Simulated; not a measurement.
## GdN: which magnetic order is lowest

Wanted: the moments of GdN and the energy of each order that was tried.

Method: PBEsol with U = 6 eV on Gd f; plane-wave spin-polarised DFT, collinear, default PAW files, self-consistent single point.

The database entry behind the starting cell differs from later determinations by our own check (about 0.3 % long), so it need not match the best structure at ambient conditions.

**1. The structure**

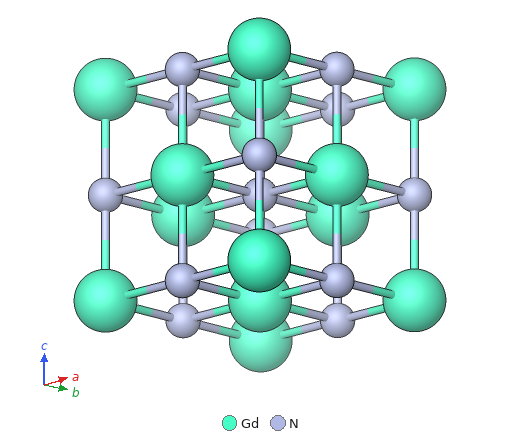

The starting structure, seen from a free direction (gadolinium teal, nitrogen light blue). This picture shows the conventional cell, with its axes. Some periodic images of atoms are drawn too.

**2. Run 1 (ferro +)**

The density is converged from the given moments; the state reached depends on that start.

All moments start parallel, the simplest order.

Input file input.yaml:

```yaml
crystal:
  lattice:
    - [0.0, 2.4995, 2.4995]
    - [2.4995, 0.0, 2.4995]
    - [2.4995, 2.4995, 0.0]
  atoms:
    - { symbol: Gd, position: [0.0, 0.0, 0.0], spin: 7.0 }
    - { symbol: "N", position: [0.5, 0.5, 0.5] }
magnetization:
  spin_polarized: true
kpoints:
  mp_grid: { grid: [10, 10, 10] }
hamiltonian:
  xc: pbesol
  hubbard: { sites: [{ species: Gd, l: f, u_eff: 6.0 }] }
scf:
  occupations: { method: fermi_dirac, width: 0.1 }
  lower_state_search: "off"
checkpoint:
  write: ground.run
  compress: false
  write_wavefunctions: false
  write_every: 100000
```

Started as:

```console
$ dft run input.yaml --threads 4 --pin off --max-ram 8192MiB --backend cpu --events-out ev --progress --plain --runs-dir out
```

Numbers of over 12 decimals in the logs are rounded to 6 here.

The program printed:

```text
Gd: projections on atomic orbitals take those of the free atom [Kr 4d10] 4f7 5s2 5p6 5d1 6s2, of charge +0.00 (hamiltonian.pseudopotentials.projection_atoms); the dataset's partial waves leave at most 2.5e-4 of an orbital's norm unspanned inside its sphere
N: projections on atomic orbitals take those of the free atom [He] 2s2 2p3, of charge +0.00 (hamiltonian.pseudopotentials.projection_atoms); the dataset's partial waves leave at most 9.3e-9 of an orbital's norm unspanned inside its sphere
Engine: dft, aarch64-unknown-linux-gnu
Pseudopotentials: kind: paw
Pseudopotential: Gd, paw, valence charge 18, recommended cutoff 420 eV (normal), Gd.paw
Pseudopotential: N, paw, valence charge 5, recommended cutoff 420 eV (normal), N.paw
Functional definition: PBEsol
  exchange = pbesol_x
  correlation = pbesol_c
Crystal: 2 atoms, lattice volume = 31.231 Å³
Basis set: ecut = 420 eV, 609 PW (Γ)
Bands: 19, of which v1, the nominal top of the filled ones, is band 12 counted from 1 (11 counted from 0)
Symmetry: 48 space group operations
Space group: Fm-3m (ITA 225), of the structure as read, at distance tolerance 3.1e-5 Å
Magnetic group: BNS 225.116 (UNI 1618), of the structure as read, at distance tolerance 3.1e-5 Å
k-points: 47 of 1000
Non-local potential: Gd, projectors of the file, l = 0: 3, l = 1: 2, l = 2: 2, l = 3: 3
Non-local potential: N, projectors of the file, l = 0: 2, l = 1: 2, l = 2: 1
PAW form: soft (Blöchl's): semilocal exchange-correlation on the pseudo side does not see the compensation charge
PAW frozen core: Gd, regenerated for the run's functional, and the local potential with it (the file was generated under x = pbe(κ = 0.804, μ = 0.219515), c = pbe(β = 0.066725))
PAW frozen core: N, regenerated for the run's functional, and the local potential with it (the file was generated under x = pbe(κ = 0.804, μ = 0.219515), c = pbe(β = 0.066725))
PAW one-centre angular grid: Gd, 590 points (default); XC on 64 Gauss nodes
PAW one-centre angular grid: N, 110 points (default); XC on 64 Gauss nodes
Initial density: superposition of atomic densities (chi_scale 0.1, normalization cell, long waves kept (reshape's long-wave potential 0.00 eV rms))
Starting moments: Σ|m| = 7 μB on 1 of 2 sites
Initial wavefunctions: pseudopotential atomic-orbital guess
Functional: x = pbesol(κ = 0.804, μ = 0.123457), c = pbesol(β = 0.046)
SCF iter   1: F=—  HF=-9606.448326 eV  |F-HF|=—  |Δ(HF+E_count)|=         —  Δρ=3.01e-1 (↑2.49e-1 ↓3.01e-1)  dr2=8.77e-1  dr2_m=2.15e1  M=7.008 μB ∫|m|=7.442 μB  β_m=1.00  ethr=3.10e-3  ⟨swp⟩=5.2  Hψ=7352  notcnv=0
preconditioner: auto → none  [insulator: Δε(μ)=0.269 eV  Ē_g=13.998 eV  σ=0.100 eV  W_gap=0.59  n_scr=14 (ndim 8)  ℏωp=30.4 eV  f_vac=0.000  D(μ)=0.09/eV (n_scr^D=0)  ε∞_Penn≈5.7]
SCF iter   2: F=—  HF=-9603.097407 eV  |F-HF|=—  |Δ(HF+E_count)|=    3.35e0  Δρ=3.64e-2 (↑2.11e-2 ↓3.64e-2)  dr2=2.27e-1  dr2_m=1.23e-1  M=6.999 μB ∫|m|=7.377 μB  β_m=1.00  ethr=3.10e-3  ⟨swp⟩=2.4  Hψ=4244  notcnv=0  defer=135
preconditioner: auto → Kerker (q_TF=auto, 2.593 Å⁻¹)  [metal: Δε(μ)=0.123 eV  Ē_g=13.963 eV  σ=0.100 eV  W_gap=0.29  n_scr=14 (ndim 8)  ℏωp=30.4 eV  f_vac=0.000  D(μ)=0.10/eV (n_scr^D=0)]
spin=Collinear: Kerker preconditioning applied to the charge; magnetization (m = ρ↑ − ρ↓) channel mixes plain (no charge-response kernel on spin).
SCF iter   3: F=—  HF=-9606.094395 eV  |F-HF|=—  |Δ(HF+E_count)|=    3.00e0  Δρ=1.42e-2 (↑1.42e-2 ↓1.34e-2)  dr2=9.25e-2  dr2_m=1.77e-3  M=6.999 μB ∫|m|=7.317 μB  β_m=1.00  ethr=9.86e-4  ⟨swp⟩=3.0  Hψ=3670  notcnv=0  defer=135
SCF iter   4: F=—  HF=-9607.958606 eV  |F-HF|=—  |Δ(HF+E_count)|=    1.86e0  Δρ=5.06e-3 (↑5.06e-3 ↓3.53e-3)  dr2=1.40e-2  dr2_m=1.36e-3  M=6.999 μB ∫|m|=7.297 μB  β_m=0.30  ethr=4.02e-4  ⟨swp⟩=2.6  Hψ=3619  notcnv=0  defer=134
SCF iter   5: F=—  HF=-9608.833007 eV  |F-HF|=—  |Δ(HF+E_count)|=   8.74e-1  Δρ=2.88e-3 (↑2.67e-3 ↓2.88e-3)  dr2=2.55e-3  dr2_m=1.35e-3  M=6.999 μB ∫|m|=7.295 μB  β_m=1.00  ethr=6.10e-5  ⟨swp⟩=2.7  Hψ=3171  notcnv=0  defer=134
SCF iter   6: F=—  HF=-9609.237504 eV  |F-HF|=—  |Δ(HF+E_count)|=   4.04e-1  Δρ=1.13e-3 (↑1.05e-3 ↓1.13e-3)  dr2=5.52e-4  dr2_m=1.75e-4  M=6.999 μB ∫|m|=7.292 μB  β_m=1.00  ethr=1.11e-5  ⟨swp⟩=2.4  Hψ=3596  notcnv=0  defer=127
SCF iter   7: F=—  HF=-9609.429133 eV  |F-HF|=—  |Δ(HF+E_count)|=   1.92e-1  Δρ=9.79e-4 (↑9.79e-4 ↓5.07e-4)  dr2=6.35e-5  dr2_m=1.41e-4  M=6.999 μB ∫|m|=7.291 μB  β_m=0.30  ethr=2.40e-6  ⟨swp⟩=2.1  Hψ=3220  notcnv=0  defer=117
Mixer restart at iter 7: flushing history
spin-set hold released at iteration 7 (site moments contracting): the magnetisation degrees of freedom join the quasi-Newton model from the next iteration; the mixer history was flushed
SCF iter   8: F=—  HF=-9609.522379 eV  |F-HF|=—  |Δ(HF+E_count)|=   9.32e-2  Δρ=8.33e-4 (↑8.33e-4 ↓8.03e-4)  dr2=9.75e-6  dr2_m=1.82e-4  M=6.999 μB ∫|m|=7.290 μB  β_m=0.65  ethr=2.76e-7  ⟨swp⟩=3.4  Hψ=3943  notcnv=0  defer=115
SCF iter   9: F=—  HF=-9609.615910 eV  |F-HF|=—  |Δ(HF+E_count)|=   9.35e-2  Δρ=1.27e-3 (↑1.27e-3 ↓2.94e-4)  dr2=2.81e-4  dr2_m=1.65e-4  M=6.999 μB ∫|m|=7.286 μB  β_m=0.61  ethr=4.24e-8  ⟨swp⟩=3.6  Hψ=4751  notcnv=0  defer=115
SCF iter  10: F=—  HF=-9609.615729 eV  |F-HF|=—  |Δ(HF+E_count)|=   1.80e-4  Δρ=3.30e-4 (↑3.30e-4 ↓2.61e-4)  dr2=9.14e-6  dr2_m=2.24e-5  M=6.999 μB ∫|m|=7.287 μB  β_m=0.69  ethr=4.24e-8  ⟨swp⟩=3.0  Hψ=3803  notcnv=0  defer=106
SCF iter  11: F=—  HF=-9609.615745 eV  |F-HF|=—  |Δ(HF+E_count)|=   1.58e-5  Δρ=1.60e-4 (↑1.60e-4 ↓6.91e-5)  dr2=5.49e-6  dr2_m=3.14e-6  M=6.999 μB ∫|m|=7.287 μB  β_m=0.83  ethr=3.97e-8  ⟨swp⟩=2.0  Hψ=2784  notcnv=0  defer=106
SCF iter  12: F=—  HF=-9609.615746 eV  |F-HF|=—  |Δ(HF+E_count)|=   6.94e-7  Δρ=5.71e-5 (↑5.71e-5 ↓4.21e-5)  dr2=2.44e-6  dr2_m=1.13e-7  M=6.999 μB ∫|m|=7.287 μB  β_m=0.67  ethr=2.39e-8  ⟨swp⟩=2.1  Hψ=2389  notcnv=0  defer=107
iter 13 met the thresholds in force, and the SCF goes on: an eigenvalue changes by 1.54 meV, over its tolerance of 0.50 meV (output.eigenvalues, Limitations)
SCF iter  13: F=-9609.615745 eV  HF=-9609.615745 eV  |F-HF|=1.88e-8  |Δ(HF+E_count)|=   6.38e-7  Δρ=7.03e-6 (↑6.64e-6 ↓7.03e-6)  dr2=6.23e-8  dr2_m=1.39e-9  M=6.999 μB ∫|m|=7.287 μB  β_m=0.84  ethr=4.35e-10  ⟨swp⟩=1.7  Hψ=4805  notcnv=0
SCF iter  14: F=-9609.615745 eV  HF=-9609.615745 eV  |F-HF|=1.76e-10  |Δ(HF+E_count)|=   2.00e-8  Δρ=2.61e-6 (↑1.43e-6 ↓2.61e-6)  dr2=2.76e-9  dr2_m=3.27e-10  M=6.999 μB ∫|m|=7.287 μB  ethr=2.71e-10  ⟨swp⟩=1.1  Hψ=4850  notcnv=0
SCF 1 converged in 14 iterations: F = -9609.615745 eV  dr2 = 2.76e-9
  greatest PAW one-centre occupation: 0.999 electrons in one spin orbital (limit 2), on the Gd atom at site 0 (counted from 0), in its partial waves of l = 0
SCF converged after 14 iterations
an eigenvalue changed by more than its tolerance at an iteration that met the thresholds in force, so the SCF went on 1 time: the last check found none over its tolerance
Magnetization: 6.9988 μB (14.9994 up, 8.0006 down)
Absolute magnetization: 7.2871 μB (∫|ρ↑−ρ↓|, with the PAW one-centre terms)
Spin contamination: 0.0298 ħ² per cell (⟨S²⟩ above its minimum at these occupations)
Per-site moments (μB) at R_I (Å): [(6.933653, 1.03104375), (-0.142542, 1.03104375)]
Free energy (F): -9609.615745 eV
Harris-Foulkes:  -9609.615745 eV  (|F-HF|=1.76e-10)
Internal energy: -9609.612517 eV  (E = F + TS)
E sigma→0 (E₀):  -9609.614131 eV
Entropy (-TS):   -0.003228 eV (-1.614 meV/atom)
Fermi energy:    14.200871 eV
--- Per-component energies (eV) ---
  E_band       = 41.112854
  E_kinetic    = 535.102442
  E_local      = -1909.177610  (includes V_loc(G=0)·N_el)
  E_nonlocal   = 332.714800
  E_hartree    = 778.089713
  E_xc         = -293.442718
  E_vxc        = -331.334518  (∫ρ·V_xc dr)
  E_hubbard    = 0.136634  (on-site DFT+U / exact-exchange correction)
  E_vhub       = -20.811762  (the Hubbard potential's part of the band-sum identity)
  E_paw        = -6466.644355  (= ΣΔE_a)
  E_vpaw       = -121.560475  (= ΣTr[D̂ρ^β])
  E_aug_tail   = 0.000089  (compensation charges beyond the density's cutoff)
  E_ewald      = -2587.080782
  E_core_change = 0.689270  (= ΣΔE_core)
  E_smearing   = -0.003228  (= −TS)
  E_closure    = 0.000000  (closes the sum)
  Σ components = -9609.615745   (vs F -9609.615745, Δ=0.00e0)
Occupation matrices written to <dir>
```

Elapsed: 3.3 s, on 4 threads of Arm Neoverse N1, shared host; peak memory 0.33 GiB.

Site moment by atom:

| atom | site moment (μB) |
| --- | --- |
| Gd1 | 6.93 |
| N2 | -0.14 |

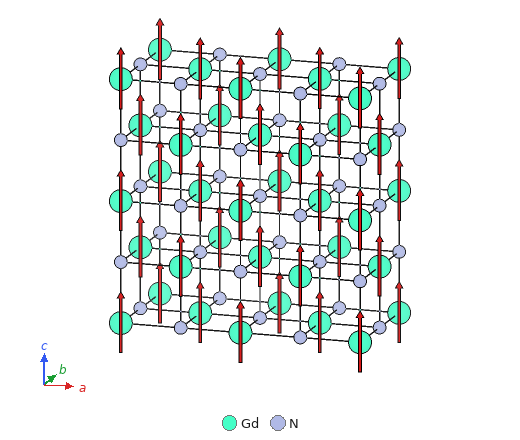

Site moment as arrows, the longest 6.93 μB. Up and down stand for the sign. Arrows give size and sign along the axis of quantisation, drawn up and down the page. 2×1×2 conventional cells are drawn. Some periodic images of atoms are drawn too.

The run ends ferromagnetic, with moments up to 6.93 μB.

**3. Start 2: antiferro q=(0,1/2,1/2) +−**

Wavevectors q are in fractions of the reciprocal vectors of the first cell as typed.

Opposed moments come next; the k mesh has the same density, so that energies compare.

The cell is doubled to 4 atoms to hold this order.

input.yaml, the sections that differ from step 2:

```yaml
crystal:
  lattice:
    - [0.0, 2.4995, 2.4995]
    - [4.999, 0.0, 4.999]
    - [4.999, 2.4995, 2.4995]
  atoms:
    - { symbol: Gd, position: [0.0, 0.0, 0.0], spin: 7.0 }
    - { symbol: Gd, position: [0.0, 0.5, 0.0], spin: -7.0 }
    - { symbol: "N", position: [0.5, 0.0, 0.5] }
    - { symbol: "N", position: [0.5, 0.5, 0.5] }
kpoints:
  mp_grid: { grid: [10, 5, 10] }
# magnetization, hamiltonian, scf, checkpoint: as in step 2
```

The program printed:

```text
basis.fft_grid_basis auto: the FFT boxes are laid along the combinations [[1, 0, 0], [0, 1, -1], [-1, 0, 1]] of the cell's own vectors, 3.535, 3.535 and 4.999 Å long. The dense box has 24×24×36 points. Along the cell's own vectors, as sized, it would have 24×48×45, 2.50 times as many. basis.fft_grid_basis: typed keeps the cell's own vectors: state it where this run's energies or levels are differenced outside the engine with another run's, or held beside a run that keeps those vectors.
[...]
Crystal: 4 atoms, lattice volume = 62.463 Å³
Basis set: ecut = 420 eV, 1229 PW (Γ), FFT grids on a1, a2−a3, −a1+a3
Bands: 36, of which v1, the nominal top of the filled ones, is band 23 counted from 1 (22 counted from 0)
Symmetry: 16 space group operations
[...]
k-points: 63 of 500
[...]
Starting moments: Σ|m| = 14 μB on 2 of 4 sites
Starting magnetic order: antiferromagnet; a translation exchanges its spin sublattices: spin-degenerate at every k-point
[...]
SCF iter   1: F=—  HF=-19213.300634 eV  |F-HF|=—  |Δ(HF+E_count)|=         —  Δρ=2.76e-1 (↑2.76e-1 ↓2.76e-1)  dr2=1.67e0  dr2_m=4.31e1  M=0.000 μB ∫|m|=14.465 μB  β_m=1.00  ethr=3.10e-3  ⟨swp⟩=5.4  Hψ=8651  notcnv=0  defer=30
[...]
SCF iter  15: F=-19219.210002 eV  HF=-19219.210002 eV  |F-HF|=4.69e-9  |Δ(HF+E_count)|=   1.33e-7  Δρ=4.16e-6 (↑4.16e-6 ↓4.16e-6)  dr2=3.33e-8  dr2_m=1.77e-9  M=0.000 μB ∫|m|=14.248 μB  ethr=2.17e-10  ⟨swp⟩=2.2  Hψ=6119  notcnv=0
SCF 1 converged in 15 iterations: F = -19219.210002 eV  dr2 = 3.33e-8
[...]
SCF converged after 15 iterations
Magnetization: 0.0000 μB (23.0000 up, 23.0000 down)
Absolute magnetization: 14.2485 μB (∫|ρ↑−ρ↓|, with the PAW one-centre terms)
[...]
Per-site moments (μB) at R_I (Å): [(6.918412, 1.03104375), (-6.918412, 1.03104375), (0.051178, 1.03104375), (-0.051178, 1.03104375)]
Free energy (F): -19219.210002 eV
[...]
Internal energy: -19219.201953 eV  (E = F + TS)
E sigma→0 (E₀):  -19219.205978 eV
Entropy (-TS):   -0.008049 eV (-2.012 meV/atom)
Fermi energy:    14.111893 eV
[...]
Occupation matrices written to <dir>
```

It took 7.3 s on 4 threads; peak memory 0.54 GiB; 26 s of CPU time.

Site moment by atom:

| atom | site moment (μB) |
| --- | --- |
| Gd1 | 6.92 |
| Gd2 | -6.92 |
| N3 | 0.05 |
| N4 | -0.05 |

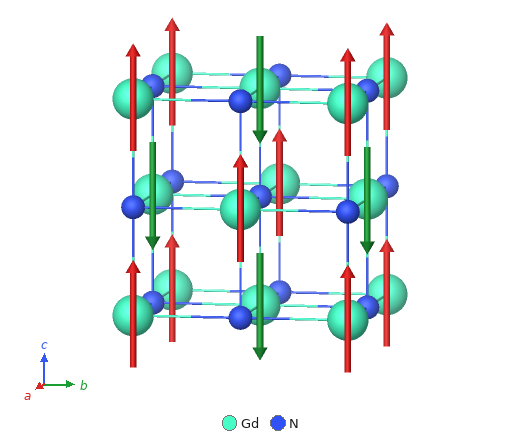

Site moment as arrows, the longest 6.92 μB. Up and down stand for the sign. Arrows give size and sign along the axis of quantisation, drawn up and down the page. The two directions have two colours. Some periodic images of atoms are drawn too.

The run ends antiferromagnetic, with moments up to 6.92 μB, 5.37 meV an atom above the first run in free energy.

**4. Run 3 (antiferro q=(0,0,1/2) +−)**

The density is converged from the given moments; the state reached depends on that start.

The cell is doubled to 4 atoms to hold this order.

This run holds the same structure in another cell (b 7.070 → 3.535 Å, c 6.122 → 7.070 Å, α 30.0 → 60.0°, β 54.7 → 60.0°).

input.yaml, the sections that differ from step 3:

```yaml
crystal:
  lattice:
    - [0.0, 2.4995, 2.4995]
    - [2.4995, 0.0, 2.4995]
    - [4.999, 4.999, 0.0]
  atoms:
    - { symbol: Gd, position: [0.0, 0.0, 0.0], spin: 7.0 }
    - { symbol: Gd, position: [0.0, 0.0, 0.5], spin: -7.0 }
    - { symbol: "N", position: [0.5, 0.5, 0.25] }
    - { symbol: "N", position: [0.5, 0.5, 0.75] }
kpoints:
  mp_grid: { grid: [10, 10, 5] }
# magnetization, hamiltonian, scf, checkpoint: as in step 3
```

The program printed:

```text
[...]
Crystal: 4 atoms, lattice volume = 62.463 Å³
Basis set: ecut = 420 eV, 1219 PW (Γ)
Bands: 36, of which v1, the nominal top of the filled ones, is band 23 counted from 1 (22 counted from 0)
Symmetry: 12 space group operations
[...]
k-points: 58 of 500
[...]
Starting moments: Σ|m| = 14 μB on 2 of 4 sites
[...]
Per-site moments (μB) at R_I (Å): [(6.923667, 1.03104375), (-6.923667, 1.03104375), (-1.6644092044619116e-17, 1.03104375), (-1.7433144444169473e-17, 1.03104375)]
Free energy (F): -19219.211481 eV
[...]
Internal energy: -19219.203510 eV  (E = F + TS)
E sigma→0 (E₀):  -19219.207495 eV
Entropy (-TS):   -0.007971 eV (-1.993 meV/atom)
Fermi energy:    14.096058 eV
[...]
Occupation matrices written to <dir>
[key lines of the parts left out:]
SCF converged after 18 iterations
Magnetization: 0.0000 μB (23.0000 up, 23.0000 down)
```

Elapsed: 7.5 s, on 4 threads; peak memory 0.53 GiB; 27 s of CPU time.

Site moment by atom:

| atom | site moment (μB) |
| --- | --- |
| Gd1 | 6.92 |
| Gd2 | -6.92 |
| N3 | 0.00 |
| N4 | 0.00 |

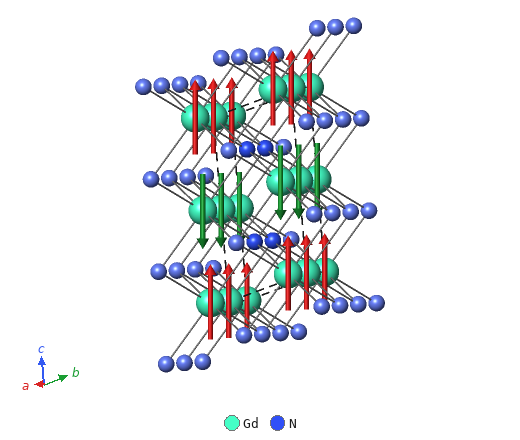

Site moment as arrows, the longest 6.92 μB. Up and down stand for the sign. Arrows give size and sign along the axis of quantisation, drawn up and down the page. The two directions have two colours. 2×1×1 cells are drawn. Some periodic images of atoms are drawn too.

The run ends antiferromagnetic, with moments up to 6.92 μB, 5.00 meV an atom above the first run in free energy.

**5. Energies of the orders**

Lowest of the starts tried; no proof of the ground state. Ranking, by row:

| typed order | final state | order kept | energy over the lowest (meV an atom) | energy (meV a magnetic atom) | largest moment (μB) | net moment (μB a cell) | atoms |
| --- | --- | --- | --- | --- | --- | --- | --- |
| ferro + | ferromagnetic | yes | 0 | 0 | 6.934 | 6.999 | 2 |
| antiferro q=(0,0,1/2) +- | antiferromagnetic | yes | 5.002 | 10.01 | 6.924 | 0 | 4 |
| antiferro q=(0,1/2,1/2) +- | antiferromagnetic | yes | 5.372 | 10.74 | 6.918 | 0 | 4 |

**6. Do the couplings give these energies?**

Couplings from a run on the lowest state (constrained moments), the nearest shells, then any above a tenth of the largest J:

| pair | distance (Å) | mean J (meV) | range within the shell (meV) |
| --- | --- | --- | --- |
| Gd–Gd | 3.53 | 0.607 | 0 |
| Gd–Gd | 5.00 | 0.117 | 0 |
| Gd–Gd | 6.12 | 0.0091 | 0 |
| Gd–Gd | 7.07 | 0.0334 | 0 |
| Gd–Gd | 7.90 | 0.0197 | 0 |
| Gd–Gd | 8.66 | 0.00209 | 0 |
| Gd–Gd | 9.35 | 0.00219 | 0 |
| Gd–Gd | 10.00 | 0.00633 | 0 |

With E = −Σ J e·e over ordered pairs, summed pair by pair out to 11.18 Å, the orders cost (meV a magnetic atom):

| typed order | self-consistent | from the couplings |
| --- | --- | --- |
| ferro + | 0.0 | 0.0 |
| antiferro q=(0,0,1/2) +- | 10.0 | 9.9 |
| antiferro q=(0,1/2,1/2) +- | 10.7 | 10.9 |

**7. Summary of results**

```yaml
lowest_state_found: ferromagnetic (typed ferro +)
largest_site_moment_in_that_state: 6.93 μB
net_moment_a_cell_in_that_state: 7 μB
next_state: antiferromagnetic, 10.0 meV a magnetic atom higher
```

What this shows: Of the runs that finished, the ferromagnetic state from the start «ferro +» lies lowest, with moments up to 6.93 μB, 10 meV a magnetic atom below the next, an antiferromagnetic state. The moments on Gd change by no more than 1 % between the orders, so they keep their size. The couplings rank the orders as the self-consistent runs do; the largest miss is 0.204 meV, on an order at 10.7 meV.

Caveats: Only free energies at a smearing of 0.1 eV are compared; with states at the Fermi level the differences shift at zero width. Only 3 distinct end states were reached, which is no proof of the ground state: further patterns and wavevectors are not in the ranking. The cell is a database entry; whether it is the phase that this substance takes at low temperature was not checked, so the results belong to this structure alone. The program's own search for lower states was off in the run that this rests on. The 4f shell is half filled, so it carries no orbital moment to first order.

[Logs and program files are shortened in this print: banners, set-up blocks, solver, clock and traceback lines can be left out without a mark of their own.]

[Logs are printed without paths, hosts, clocks, repeated set-up lines and the standing remarks that a program may print on its own settings, such as how far it seeks lower states.]

[Hosts, paths, dates, database ids (printed as entryN), source tags and the programs' standing remarks are cut or masked in the printed files.]

[Where a cell is said to come from a database of computed structures, the database is the Materials Project.]
